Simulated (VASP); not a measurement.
# Which magnetic order does Mn3O4 (Hausmannite) take?, part 2 of 3

Aim: compare collinear orders of Mn3O4 (Hausmannite). The start is a cell from a database of measured crystal structures.

VASP 6.6.1, plane waves and PAW; the level of theory is named at each step.

Still holding for the runs below: The magnetic state follows from one typed start and may not be the lowest.

So far: Starting point; Magnetic order, start order ferro.

## Step 2: Magnetic order, start order ferro (continued)

Level of this step: PBE, DFT+U (Mn d 4 eV), spin-polarised, from parallel moments; plane waves and PAW (Mn_pv, O) (VASP).

Force by atom:

| atom | x (eV/Å) | y (eV/Å) | z (eV/Å) | size |
| --- | --- | --- | --- | --- |
| Mn1 | 0.000 | 0.000 | 0.000 | 0.000 |
| Mn2 | 0.000 | 0.000 | 0.000 | 0.000 |
| Mn3 | 0.000 | 0.000 | 0.000 | 0.000 |
| Mn4 | 0.000 | 0.000 | 0.000 | 0.000 |
| Mn5 | 0.000 | 0.000 | 0.000 | 0.000 |
| Mn6 | 0.000 | 0.000 | 0.000 | 0.000 |
| O7 | 0.000 | 0.494 | 0.012 | 0.494 |
| O8 | -0.494 | 0.000 | 0.012 | 0.494 |
| O9 | 0.000 | -0.494 | 0.012 | 0.494 |
| O10 | 0.494 | 0.000 | 0.012 | 0.494 |
| O11 | 0.000 | -0.494 | -0.012 | 0.494 |
| O12 | -0.494 | 0.000 | -0.012 | 0.494 |
| O13 | 0.000 | 0.494 | -0.012 | 0.494 |
| O14 | 0.494 | 0.000 | -0.012 | 0.494 |

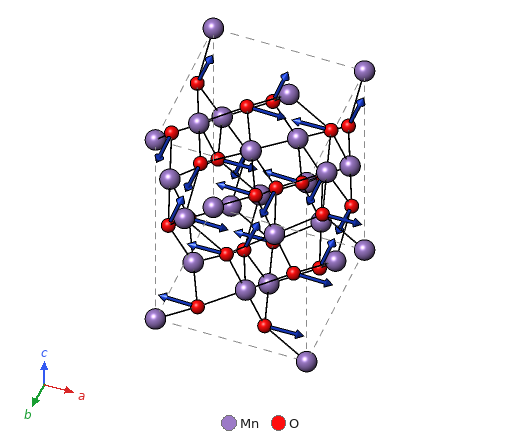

Force as arrows, the longest 0.494 eV/Å. Some periodic images of atoms are drawn too.

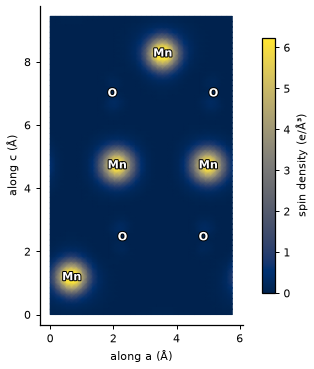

Spin density in the ac plane of the conventional cell at fractional y = 0.000, with atoms of Mn and O within 0.2 Å of it. The map starts off the cell's origin, so that atoms lie inside it.

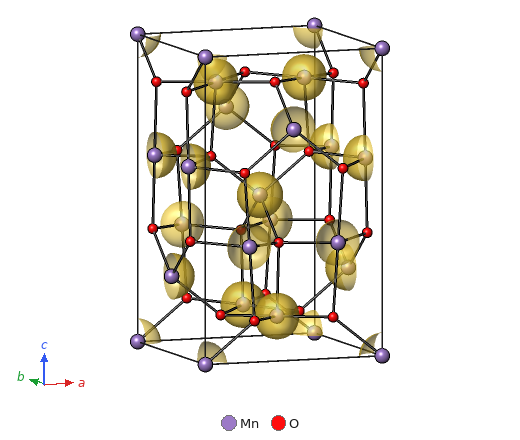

Surface of spin density = 0.76 e/Å³, which holds about 70 % of the integral of its size.

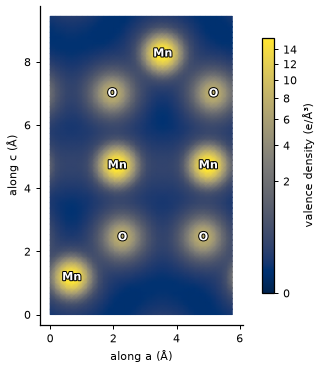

Valence density in the ac plane of the conventional cell at fractional y = 0.000, with atoms of Mn and O within 0.2 Å of it. It is the smooth field of the valence electrons, not physical close to the nuclei. The map starts off the cell's origin, so that atoms lie inside it. The colour scale is stretched toward low values.

The largest moment at the end is 4.57 μB, and the moments of the cell sum to 26.00 μB.

## Step 3: Magnetic order, start order antiferro

This step: PBE, DFT+U (Mn d 4 eV), spin-polarised, from moments of both signs; plane waves and PAW (Mn_pv, O) (VASP 6.6.1).

The input, INCAR:

```
SYSTEM = Mn3O4
PREC = Normal
ENCUT = 480
EDIFF = 1E-06
NELM = 150
ISMEAR = -1
SIGMA = 0.05
LREAL = .FALSE.
ALGO = Normal
GGA = PE
NBANDS = 85
ISPIN = 2
MAGMOM = 4.5 -4.5 4.5 -4.5 4.5 -4.5 0 0 0 0 0 0 0 0
LDAU = .TRUE.
LDAUTYPE = 2
LDAUL = 2 -1
LDAUU = 4 0
LDAUJ = 0 0
LDAUPRINT = 1
LASPH = .TRUE.
LMAXMIX = 4
LORBIT = 11
LWAVE = .FALSE.
LCHARG = .TRUE.
KPAR = 4
AMIX = 0.2
BMIX = 1E-04
AMIX_MAG = 0.8
BMIX_MAG = 1E-04
```

The input, POSCAR:

```
Mn3O4
1.0
   -2.8825000000      2.8825000000      4.7210000000
    2.8825000000     -2.8825000000      4.7210000000
    2.8825000000      2.8825000000     -4.7210000000
Mn O
6 8
Direct
    0.0000000000      0.0000000000      0.0000000000
    0.7500000000      0.2500000000      0.5000000000
    0.8750000000      0.6250000000      0.2500000000
    0.3750000000      0.6250000000      0.2500000000
    0.3750000000      0.6250000000      0.7500000000
    0.3750000000      0.1250000000      0.7500000000
    0.6061000000      0.3839000000      0.2222000000
    0.1339000000      0.4117000000      0.2778000000
    0.1617000000      0.3839000000      0.7778000000
    0.1339000000      0.8561000000      0.7222000000
    0.1439000000      0.8661000000      0.2778000000
    0.6161000000      0.3939000000      0.7778000000
    0.5883000000      0.8661000000      0.7222000000
    0.6161000000      0.8383000000      0.2222000000
```

The input, KPOINTS:

```
Automatic mesh
0
Gamma
6 6 6
0 0 0
```

PAW data sets: Mn_pv and O (PBE family, release 64).

Started as:

```console
mpirun -np 4 vasp_std
```

The program printed:

```text
[... set-up lines as in an earlier step ...]
 entering main loop
       N       E                     dE             d eps       ncg     rms          rms(c)
DAV:   1     0.181994594267E+04    0.18199E+04   -0.64071E+04 10504   0.171E+03
DAV:   2     0.132697987483E+03   -0.16872E+04   -0.15445E+04 10343   0.531E+02
DAV:   3    -0.108995279254E+03   -0.24169E+03   -0.22979E+03 11519   0.205E+02
DAV:   4    -0.122681285872E+03   -0.13686E+02   -0.13513E+02 11531   0.464E+01
DAV:   5    -0.122890391259E+03   -0.20911E+00   -0.20877E+00 11321   0.661E+00    0.510E+01
DAV:   6    -0.107395864076E+03    0.15495E+02   -0.44930E+01 12568   0.415E+01    0.369E+01
DAV:   7    -0.106393658462E+03    0.10022E+01   -0.20647E+01 13036   0.258E+01    0.320E+01
DAV:   8    -0.106473442101E+03   -0.79784E-01   -0.45386E+00 10772   0.175E+01    0.214E+01
DAV:   9    -0.106577093083E+03   -0.10365E+00   -0.17280E+00 11227   0.168E+01    0.178E+01
DAV:  10    -0.106322075030E+03    0.25502E+00   -0.70333E-01 11422   0.982E+00    0.241E+00
DAV:  11    -0.106348037133E+03   -0.25962E-01   -0.27163E-01 10859   0.227E+00    0.913E-01
DAV:  12    -0.106344081716E+03    0.39554E-02   -0.12676E-02 10977   0.846E-01    0.690E-01
DAV:  13    -0.106341760293E+03    0.23214E-02   -0.20083E-02 10725   0.674E-01    0.920E-01
DAV:  14    -0.106341218021E+03    0.54227E-03   -0.36657E-03 13130   0.471E-01    0.193E-01
DAV:  15    -0.106341199941E+03    0.18080E-04   -0.64322E-04 10985   0.136E-01    0.160E-01
DAV:  16    -0.106341017414E+03    0.18253E-03   -0.82417E-04 10943   0.121E-01    0.807E-02
DAV:  17    -0.106341024148E+03   -0.67345E-05   -0.15678E-04 13729   0.112E-01    0.363E-02
DAV:  18    -0.106341017388E+03    0.67600E-05   -0.42307E-05 10826   0.536E-02    0.171E-02
DAV:  19    -0.106341016786E+03    0.60204E-06   -0.16191E-05  9924   0.141E-02    0.753E-03
DAV:  20    -0.106341016728E+03    0.57911E-07   -0.37328E-07  5760   0.305E-03
   1 F= -.10634102E+03 E0= -.10634102E+03  d E =-.213896E-06  mag=    -0.0000
```

Elapsed: 97 s, on 4 MPI ranks of Intel Xeon 6975P-C (Granite Rapids), shared host; peak memory 2.2 GiB; 6.4 min of CPU time.

Parts of OUTCAR (step 3):

```text
 Found     30 irreducible k-points:

   NELECT =     126.0000    total number of electrons

atom =   1  type =  1  l = 2

 onsite density matrix

spin component  1

  0.9396  0.0000 -0.0000  0.0000  0.0000
  0.0000  0.9422 -0.0000  0.0000  0.0000
 -0.0000 -0.0000  0.9442 -0.0000  0.0003
  0.0000  0.0000 -0.0000  0.9439  0.0000
  0.0000  0.0000  0.0003  0.0000  0.9495

spin component  2

  0.0196 -0.0000  0.0000 -0.0000  0.0000
 -0.0000  0.0697  0.0000  0.0000  0.0000
  0.0000  0.0000  0.0262 -0.0000 -0.0009
 -0.0000  0.0000 -0.0000  0.0652  0.0000
  0.0000  0.0000 -0.0009  0.0000  0.0615

 occupancies and eigenvectors

  o =  0.0196  v =  0.0000  0.0000  0.0000  0.0000  0.0000  1.0000  0.0000  0.0000  0.0000  0.0000      0.0000  0.0000  0.0000  0.0000  0.0000  0.0000  0.0000  0.0000  0.0000  0.0000
  o =  0.0262  v =  0.0000  0.0000  0.0000  0.0000  0.0000  0.0000  0.0000 -0.9997 -0.0000 -0.0254      0.0000  0.0000  0.0000  0.0000  0.0000  0.0000  0.0000  0.0000  0.0000  0.0000
  o =  0.0615  v =  0.0000  0.0000  0.0000  0.0000  0.0000  0.0000 -0.0000 -0.0254  0.0000  0.9997      0.0000  0.0000  0.0000  0.0000  0.0000  0.0000  0.0000  0.0000  0.0000  0.0000
  o =  0.0652  v =  0.0000  0.0000  0.0000  0.0000  0.0000  0.0000 -0.0000 -0.0000 -1.0000  0.0000      0.0000  0.0000  0.0000  0.0000  0.0000  0.0000  0.0000  0.0000  0.0000  0.0000
  o =  0.0697  v =  0.0000  0.0000  0.0000  0.0000  0.0000  0.0000  1.0000 -0.0000 -0.0000  0.0000      0.0000  0.0000  0.0000  0.0000  0.0000  0.0000  0.0000  0.0000  0.0000  0.0000
  o =  0.9396  v =  1.0000  0.0000  0.0000  0.0000  0.0000  0.0000  0.0000  0.0000  0.0000  0.0000      0.0000  0.0000  0.0000  0.0000  0.0000  0.0000  0.0000  0.0000  0.0000  0.0000
  o =  0.9422  v =  0.0000 -1.0000 -0.0000  0.0000  0.0000  0.0000  0.0000  0.0000  0.0000  0.0000      0.0000  0.0000  0.0000  0.0000  0.0000  0.0000  0.0000  0.0000  0.0000  0.0000
  o =  0.9439  v =  0.0000 -0.0000  0.0000 -1.0000 -0.0000  0.0000  0.0000  0.0000  0.0000  0.0000      0.0000  0.0000  0.0000  0.0000  0.0000  0.0000  0.0000  0.0000  0.0000  0.0000
  o =  0.9441  v =  0.0000 -0.0000  0.9984  0.0000 -0.0573  0.0000  0.0000  0.0000  0.0000  0.0000      0.0000  0.0000  0.0000  0.0000  0.0000  0.0000  0.0000  0.0000  0.0000  0.0000
  o =  0.9495  v =  0.0000 -0.0000  0.0573  0.0000  0.9984  0.0000  0.0000  0.0000  0.0000  0.0000      0.0000  0.0000  0.0000  0.0000  0.0000  0.0000  0.0000  0.0000  0.0000  0.0000

atom =   2  type =  1  l = 2

 onsite density matrix

spin component  1

  0.0196  0.0000 -0.0000 -0.0000  0.0000
  0.0000  0.0652 -0.0000  0.0000  0.0000
 -0.0000 -0.0000  0.0262  0.0000  0.0009
 -0.0000  0.0000  0.0000  0.0697 -0.0000
  0.0000  0.0000  0.0009 -0.0000  0.0615

spin component  2

  0.9396  0.0000  0.0000  0.0000  0.0000
  0.0000  0.9439 -0.0000  0.0000 -0.0000
  0.0000 -0.0000  0.9442 -0.0000 -0.0003
  0.0000  0.0000 -0.0000  0.9422 -0.0000
  0.0000 -0.0000 -0.0003 -0.0000  0.9495

 occupancies and eigenvectors

  o =  0.0196  v =  1.0000  0.0000  0.0000  0.0000  0.0000  0.0000  0.0000  0.0000  0.0000  0.0000      0.0000  0.0000  0.0000  0.0000  0.0000  0.0000  0.0000  0.0000  0.0000  0.0000
  o =  0.0262  v =  0.0000  0.0000 -0.9997  0.0000  0.0254  0.0000  0.0000  0.0000  0.0000  0.0000      0.0000  0.0000  0.0000  0.0000  0.0000  0.0000  0.0000  0.0000  0.0000  0.0000
  o =  0.0615  v =  0.0000 -0.0000  0.0254  0.0000  0.9997  0.0000  0.0000  0.0000  0.0000  0.0000      0.0000  0.0000  0.0000  0.0000  0.0000  0.0000  0.0000  0.0000  0.0000  0.0000
  o =  0.0652  v =  0.0000 -1.0000 -0.0000  0.0000 -0.0000  0.0000  0.0000  0.0000  0.0000  0.0000      0.0000  0.0000  0.0000  0.0000  0.0000  0.0000  0.0000  0.0000  0.0000  0.0000
  o =  0.0697  v =  0.0000 -0.0000 -0.0000 -1.0000  0.0000  0.0000  0.0000  0.0000  0.0000  0.0000      0.0000  0.0000  0.0000  0.0000  0.0000  0.0000  0.0000  0.0000  0.0000  0.0000
  o =  0.9396  v =  0.0000  0.0000  0.0000  0.0000  0.0000  1.0000  0.0000  0.0000  0.0000  0.0000      0.0000  0.0000  0.0000  0.0000  0.0000  0.0000  0.0000  0.0000  0.0000  0.0000
  o =  0.9422  v =  0.0000  0.0000  0.0000  0.0000  0.0000  0.0000  0.0000  0.0000 -1.0000 -0.0000      0.0000  0.0000  0.0000  0.0000  0.0000  0.0000  0.0000  0.0000  0.0000  0.0000
  o =  0.9439  v =  0.0000  0.0000  0.0000  0.0000  0.0000  0.0000  1.0000  0.0000  0.0000 -0.0000      0.0000  0.0000  0.0000  0.0000  0.0000  0.0000  0.0000  0.0000  0.0000  0.0000
  o =  0.9441  v =  0.0000  0.0000  0.0000  0.0000  0.0000  0.0000 -0.0000  0.9984  0.0000  0.0573      0.0000  0.0000  0.0000  0.0000  0.0000  0.0000  0.0000  0.0000  0.0000  0.0000
  o =  0.9495  v =  0.0000  0.0000  0.0000  0.0000  0.0000  0.0000  0.0000 -0.0573 -0.0000  0.9984      0.0000  0.0000  0.0000  0.0000  0.0000  0.0000  0.0000  0.0000  0.0000  0.0000

atom =   3  type =  1  l = 2

 onsite density matrix

spin component  1

  0.4766  0.0000 -0.0000 -0.0202  0.0000
  0.0000  0.9555  0.0038 -0.0000  0.0004
 -0.0000  0.0038  0.9782  0.0000  0.0015
 -0.0202 -0.0000  0.0000  0.9523 -0.0000
  0.0000  0.0004  0.0015 -0.0000  0.9656

spin component  2

  0.2715  0.0000 -0.0000  0.0085 -0.0000
  0.0000  0.0515 -0.0002 -0.0000  0.0006
 -0.0000 -0.0002  0.1248  0.0000  0.0097
  0.0085 -0.0000  0.0000  0.0430  0.0000
 -0.0000  0.0006  0.0097  0.0000  0.0632

 occupancies and eigenvectors

[...]
o =  0.4757  v =  0.0000  0.0000  0.0000  0.0000  0.0000 -0.9991 -0.0423 -0.0000  0.0000  0.0000      0.0000  0.0000  0.0000  0.0000  0.0000  0.0000  0.0000  0.0000  0.0000  0.0000
  o =  0.9532  v =  0.0000  0.0000  0.0000  0.0000  0.0000  0.0423 -0.9991 -0.0000  0.0000  0.0000      0.0000  0.0000  0.0000  0.0000  0.0000  0.0000  0.0000  0.0000  0.0000  0.0000
  o =  0.9548  v =  0.0000  0.0000  0.0000  0.0000  0.0000  0.0000  0.0000 -0.1605  0.9870  0.0117      0.0000  0.0000  0.0000  0.0000  0.0000  0.0000  0.0000  0.0000  0.0000  0.0000
  o =  0.9654  v =  0.0000  0.0000  0.0000  0.0000  0.0000  0.0000 -0.0000  0.1142  0.0068  0.9934      0.0000  0.0000  0.0000  0.0000  0.0000  0.0000  0.0000  0.0000  0.0000  0.0000
  o =  0.9790  v =  0.0000  0.0000  0.0000  0.0000  0.0000  0.0000 -0.0000  0.9804  0.1608 -0.1138      0.0000  0.0000  0.0000  0.0000  0.0000  0.0000  0.0000  0.0000  0.0000  0.0000

 E-fermi :   5.5509

 spin component 1
 k-point     1 :       0.0000    0.0000    0.0000
  band No.  band energies     occupation
    ...
     59       4.0154      1.00000
     60       4.1149      1.00000
     61       4.2469      1.00000
     62       4.7224      1.00000
     63       4.8479      1.00000
     64       7.0394      0.00000
     65       7.3081      0.00000
     66       7.9528      0.00000
     67       8.1800      0.00000
     68       8.2765      0.00000
    ...

 k-point     2 :       0.1667    0.0000   -0.0000
  band No.  band energies     occupation
    ...
     59       3.8883      1.00000
     60       4.0667      1.00000
     61       4.2410      1.00000
     62       4.6424      1.00000
     63       4.7869      1.00000
     64       6.9708      0.00000
     65       7.1470      0.00000
     66       8.0358      0.00000
     67       8.2890      0.00000
     68       8.4421      0.00000
    ...

 k-point     3 :       0.3333   -0.0000    0.0000
  band No.  band energies     occupation
    ...
     59       3.6869      1.00000
     60       3.9344      1.00000
     61       4.2056      1.00000
     62       4.4249      1.00000
     63       4.7486      1.00000
     64       6.7932      0.00000
     65       6.8773      0.00000
     66       8.1025      0.00000
     67       8.3190      0.00000
     68       8.7103      0.00000
    ...

 k-point     4 :       0.5000    0.0000    0.0000
  band No.  band energies     occupation
    ...
     59       3.6009      1.00000
     60       3.8598      1.00000
     61       4.1629      1.00000
     62       4.3042      1.00000
     63       4.7395      1.00000
     64       6.6741      0.00000
     65       6.7786      0.00000
     66       8.1285      0.00000
     67       8.3354      0.00000
     68       8.7427      0.00000
    ...

  Total        9.7187551      9.7187551      5.9456490      0.0000000      0.0000000      0.0000000
  in kB       99.2404212     99.2404212     60.7123753      0.0000000      0.0000000      0.0000000
  external PRESSURE =      86.3977392 kB  Pullay stress =       0.0000000 kB

 POSITION                                       TOTAL-FORCE (eV/Angst)
 -----------------------------------------------------------------------------------
      0.00000      0.00000      0.00000        -0.000000      0.000000     -0.012311
      0.00000      2.88250      2.36050         0.000000      0.000000     -0.012311
      0.00000      1.44125      5.90125         0.000000     -0.149509      0.038335
      1.44125     -0.00000      3.54075         0.149509     -0.000000      0.038335
      2.88250      1.44125      1.18025        -0.000000      0.149509      0.038335
      1.44125      2.88250     -1.18025        -0.149509      0.000000      0.038335
      0.00000      1.28098      3.62478         0.000000      0.421359     -0.025566
      1.60152     -0.00000      1.26428        -0.421359     -0.000000     -0.025566
      2.88250      1.60152     -1.09622        -0.000000     -0.421359     -0.025566
      4.16348      0.00000      1.26428         0.421359      0.000000     -0.025566
      2.88250     -1.28098      3.45672         0.000000     -0.346499     -0.006614
      1.60152      2.88250      1.09622        -0.346499      0.000000     -0.006614
      2.88250      1.28098      3.45672        -0.000000      0.346499     -0.006614
      1.28098      0.00000      5.81722         0.346499     -0.000000     -0.006614
 -----------------------------------------------------------------------------------
    total drift:                               -0.000000     -0.000000      0.000060

  FREE ENERGIE OF THE ION-ELECTRON SYSTEM (eV)
  ---------------------------------------------------
  free  energy   TOTEN  =      -106.3410167282 eV

  energy  without entropy=     -106.3410165143  energy(sigma->0) =     -106.34101662

 total charge
# of ion       s       p       d       tot
------------------------------------------
    1        0.231   6.220   4.941  11.391
    2        0.231   6.220   4.941  11.391
    3        0.304   6.344   4.855  11.504
    4        0.304   6.344   4.855  11.504
    5        0.304   6.344   4.855  11.504
    6        0.304   6.344   4.855  11.504
    7        1.564   3.494   0.000   5.058
    8        1.564   3.494   0.000   5.058
    9        1.564   3.494   0.000   5.058
   10        1.564   3.494   0.000   5.058
   11        1.563   3.497   0.000   5.060
   12        1.563   3.497   0.000   5.060
   13        1.563   3.497   0.000   5.060
   14        1.563   3.497   0.000   5.060
--------------------------------------------------
tot         14.185  65.779  29.303 109.267

 magnetization (x)
# of ion       s       p       d       tot
------------------------------------------
    1        0.028   0.049   4.468   4.545
    2       -0.028  -0.049  -4.468  -4.545
    3        0.035   0.031   3.769   3.835
    4       -0.035  -0.031  -3.769  -3.835
    5        0.035   0.031   3.769   3.835
    6       -0.035  -0.031  -3.769  -3.835
    7        0.003   0.054   0.000   0.057
    8       -0.003  -0.054   0.000  -0.057
    9        0.003   0.054   0.000   0.057
   10       -0.003  -0.054   0.000  -0.057
   11        0.007   0.059   0.000   0.066
   12       -0.007  -0.059   0.000  -0.066
   13        0.007   0.059   0.000   0.066
   14       -0.007  -0.059   0.000  -0.066
--------------------------------------------------
tot          0.000   0.000   0.000   0.000

[... 9 parts as in an earlier step ...]

[... 8 further parts left out ...]
```

Numbers from this step:

```
electronic cycles              : 20
free energy (TOTEN)            : -106.3410 eV
Fermi energy                   : 5.551 eV
gap on the k-mesh              : 1.358 eV
least direct gap on the k-mesh : 1.545 eV
```

Spin moment in the PAW sphere by atom:

| atom | spin moment in the PAW sphere (μB) |
| --- | --- |
| Mn1 | 4.54 |
| Mn2 | -4.54 |
| Mn3 | 3.83 |
| Mn4 | -3.83 |
| Mn5 | 3.83 |
| Mn6 | -3.83 |
| O7 | 0.06 |
| O8 | -0.06 |
| O9 | 0.06 |
| O10 | -0.06 |
| O11 | 0.07 |
| O12 | -0.07 |
| O13 | 0.07 |
| O14 | -0.07 |

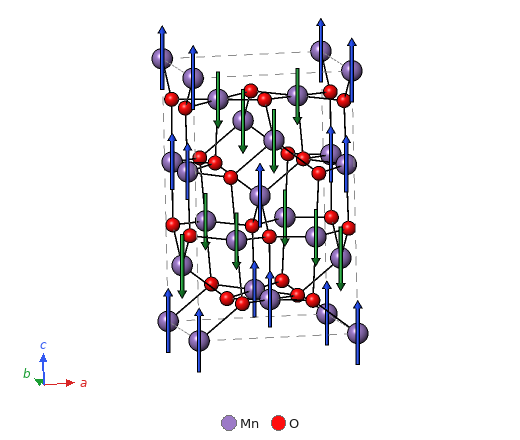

Spin moment in the PAW sphere as arrows, the longest 4.54 μB. Up and down stand for the sign. Arrows give size and sign along the axis of quantisation, drawn up and down the page. The two directions have two colours. Some periodic images of atoms are drawn too.

Force by atom:

| atom | x (eV/Å) | y (eV/Å) | z (eV/Å) | size |
| --- | --- | --- | --- | --- |
| Mn1 | 0.000 | 0.000 | -0.012 | 0.012 |
| Mn2 | 0.000 | 0.000 | -0.012 | 0.012 |
| Mn3 | 0.000 | -0.150 | 0.038 | 0.154 |
| Mn4 | 0.150 | 0.000 | 0.038 | 0.154 |
| Mn5 | 0.000 | 0.150 | 0.038 | 0.154 |
| Mn6 | -0.150 | 0.000 | 0.038 | 0.154 |
| O7 | 0.000 | 0.421 | -0.026 | 0.422 |
| O8 | -0.421 | 0.000 | -0.026 | 0.422 |
| O9 | 0.000 | -0.421 | -0.026 | 0.422 |
| O10 | 0.421 | 0.000 | -0.026 | 0.422 |
| O11 | 0.000 | -0.346 | -0.007 | 0.347 |
| O12 | -0.346 | 0.000 | -0.007 | 0.347 |
| O13 | 0.000 | 0.346 | -0.007 | 0.347 |
| O14 | 0.346 | 0.000 | -0.007 | 0.347 |

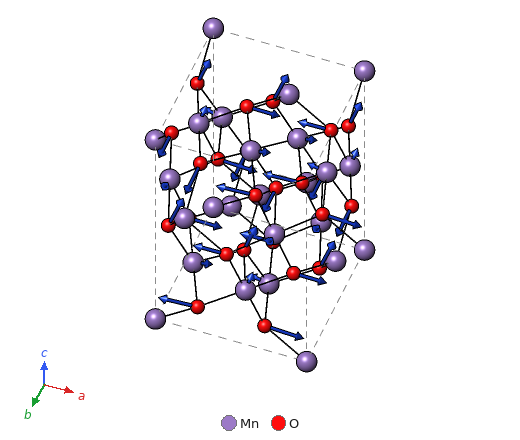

Force as arrows, the longest 0.422 eV/Å. Some periodic images of atoms are drawn too.

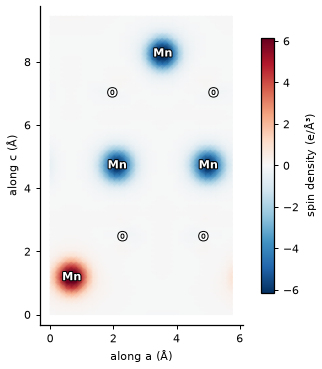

Spin density in the ac plane of the conventional cell at fractional y = 0.000, with atoms of Mn and O within 0.2 Å of it. The map starts off the cell's origin, so that atoms lie inside it.

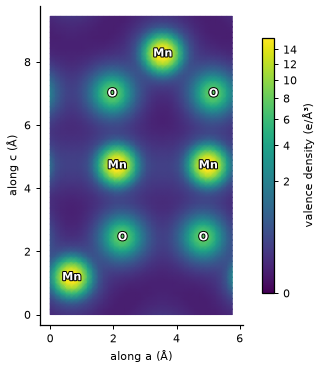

Valence density in the ac plane of the conventional cell at fractional y = 0.000, with atoms of Mn and O within 0.2 Å of it. It is the smooth field of the valence electrons, not physical close to the nuclei. The map starts off the cell's origin, so that atoms lie inside it. The colour scale is stretched toward low values.

The largest moment at the end is 4.54 μB, and the moments of the cell sum to 0.00 μB.

(Continued in part 3 of 3.)

[Lines on the potential files, build, host, timing and source positions are cut from VASP's logs without a mark.]

[Logs are printed without paths, hosts, clocks, repeated set-up lines and the standing remarks that a program may print on its own settings, such as how far it seeks lower states.]

[Hosts, paths, dates, database ids (printed as entryN), source tags and the programs' standing remarks are cut or masked in the printed files.]

[Runs that stopped without an error message from VASP are left out.]

[In band tables of VASP the shares of atoms and orbitals are scaled to a sum of 1 inside the atoms' spheres.]
